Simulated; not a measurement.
CH3BF3: single-point calculation

System: CH3BF3, multiplicity 2.
Method: UHF-CCSD(T), frozen core/def2-TZVPP.

The geometry is the product side of a reaction. The reaction was set up to form H1–C3 and to break H1–B2 (atoms counted from 1 in the order of the input); sticks are drawn by distance alone. The geometry comes from this level: PBE0-D4/def2-TZVP.

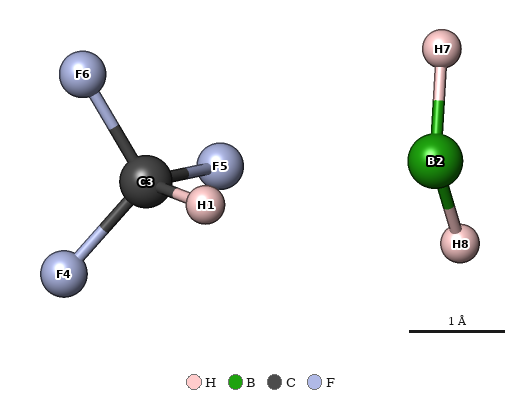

**Figure 1.** The structure as given in the input (ball-and-stick view, seen at a tilt; atoms are numbered from 1 in the order of the input). Bond lengths as drawn: B–H 1.19 Å, C–F 1.33 to 1.35 Å and C–H 1.09 Å.

**Summary**

- outcome: converged
- total energy: −9897.7002 eV
- mean-field energy: −9869.1421 eV
- CCSD correlation: −27.7298 eV
- (T) correction: −0.8283 eV
- T1 diagnostic: 0.012
- ⟨S²⟩: 0.754
- SCF solution under orbital rotations: stable
- hardware: 8 threads of Arm Neoverse V1, 23 GiB of memory available, shared host
- wall time: 3.2 min (CPU time 25 min)
- peak memory: 7.3 GiB

**The input**
```yaml
crystal:
  periodic: [false, false, false]
  atoms:
    - {symbol: H, position_ang: [-0.788339, 0.132910, 1.148864]}
    - {symbol: B, position_ang: [1.688522, -0.852401, 0.096890]}
    - {symbol: C, position_ang: [-1.113435, 0.501804, 0.174090]}
    - {symbol: F, position_ang: [-2.308253, 0.027950, -0.149575]}
    - {symbol: F, position_ang: [-0.238983, 0.095572, -0.772133]}
    - {symbol: F, position_ang: [-1.152944, 1.826516, 0.148822]}
    - {symbol: H, position_ang: [2.343655, 0.119086, -0.109237]}
    - {symbol: H, position_ang: [1.569775, -1.851336, -0.537620]}
basis:
  gaussian: {orbitals: def2-TZVPP}
magnetization: {spin_polarized: true, initial_magnetization: 1}
correlation: {method: ccsd_t}
scf: {omitted_lower_state_checks: [cluster_reference]}
```

Command:
```bash
dft run in.yaml --threads 8 --pin off --events-out ev --progress --plain --max-ram 19148MiB
```

**What the program printed**
```
Functional definition: HF
  name "HF"
  cite "Fock, Z. Phys. 61, 126 (1930) doi:10.1007/BF01340294"
  parent pbe
  exchange = exact_x
  correlation = 0
these checks for a lower state are left out or cut short: cluster_reference
1247 factors; integrals over basis functions are off by at most 9.4e-4 eV
mean field evaluation 1: about -9865.6769 eV, gradient 2.8e1 eV
mean field evaluation 2: about -9865.6823 eV, gradient 2.8e1 eV
mean field evaluation 4: about -9869.0526 eV, gradient 2.9e0 eV
mean field evaluation 8: about -9869.1417 eV, gradient 1.3e-1 eV
mean field -9869.14209709 eV, -362.6842825235 hartree, gradient 1.8e-6 eV, S^2 0.753988; 0 other end points of the search recorded, 0 dependent functions left out
5 core orbitals not correlated: weight in the atoms' cores, before any rotation towards them, 1.000 or more for the frozen orbitals, at most 0.000 for the correlated occupied ones
reference -9869.14209709 eV, -362.6842825235 hartree; 16, 15 occupied and 176, 177 virtual orbitals, 1247 factors
second order -27.06062625 eV of doubles, -0.00000000 eV of singles
cycle   1  -27.02055168 eV  change    4.0e-2 eV  update   1.0e-1
cycle   2  -27.60337843 eV  change   -5.8e-1 eV  update   3.0e-2
cycle   3  -27.74292294 eV  change   -1.4e-1 eV  update   1.5e-2
cycle   4  -27.73020048 eV  change    1.3e-2 eV  update   3.7e-3
cycle   5  -27.72861225 eV  change    1.6e-3 eV  update   1.8e-3
cycle   6  -27.72985754 eV  change   -1.2e-3 eV  update   5.9e-4
cycle   7  -27.72980516 eV  change    5.2e-5 eV  update   3.1e-4
cycle   8  -27.72972390 eV  change    8.1e-5 eV  update   1.9e-4
cycle   9  -27.72979473 eV  change   -7.1e-5 eV  update   1.5e-4
cycle  10  -27.72975231 eV  change    4.2e-5 eV  update   9.4e-5
cycle  11  -27.72973890 eV  change    1.3e-5 eV  update   5.0e-5
cycle  12  -27.72978402 eV  change   -4.5e-5 eV  update   2.2e-5
cycle  13  -27.72978493 eV  change   -9.1e-7 eV  update   7.8e-6
```

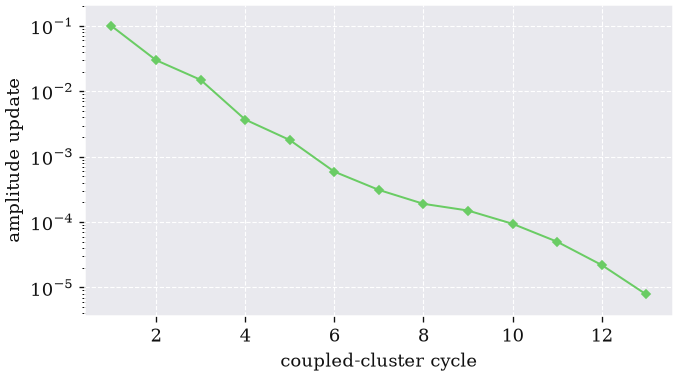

**Figure 2.** Convergence of the coupled-cluster equations: amplitude update against the coupled-cluster cycle. The residual falls at every step.

```
perturbative correction -0.82830288 eV, -0.0304395693 hartree
Total energy: -9897.70018490 eV, -363.7337728930 hartree
Checks for a lower state left out: cluster_reference
```
